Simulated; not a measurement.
# How the atoms of Sc₃InB vibrate

Sc₃InB (space group Pm3̄m, No. 221), a = 4.636 Å. The arrows show how the atoms move in two of the vibrations at the zone centre; half a period later all arrows turn round. Modes computed with PBEsol by linear response, at the computed lattice constants.

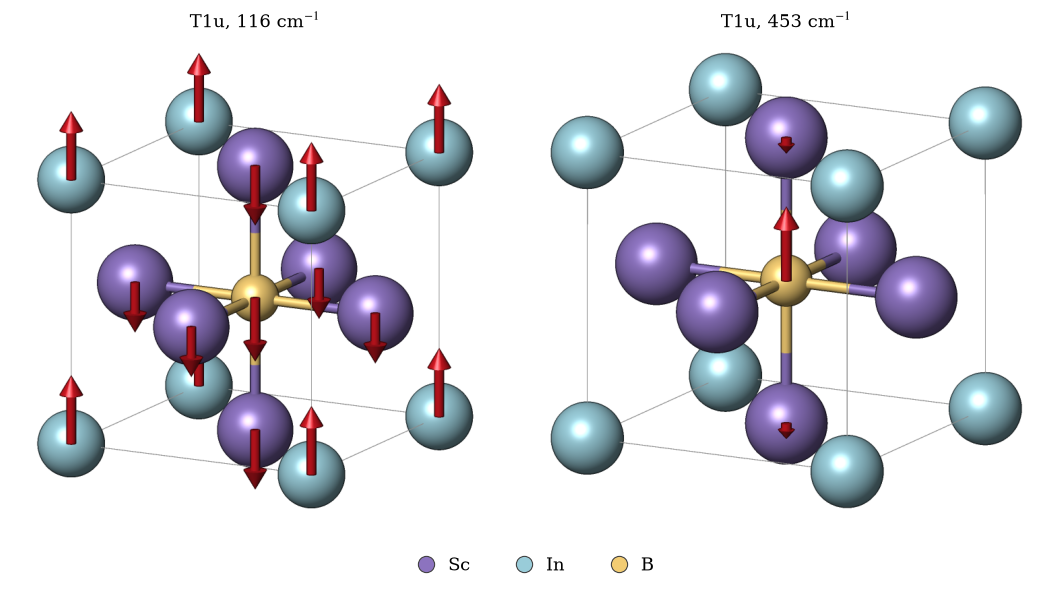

The T1u mode at 116 cm⁻¹ is threefold, so the motion can also point elsewhere; in it In has 56 % of the kinetic energy. The T1u mode at 453 cm⁻¹ is threefold, so the motion can also point elsewhere; in it only Sc and B atoms move.

Measured cost: 43 s on 4 threads of Arm Neoverse V2, shared host (DFPT phonons, PBEsol, Sc3InB, 5 atoms, k-mesh 8×8×8, cutoff 420 eV).
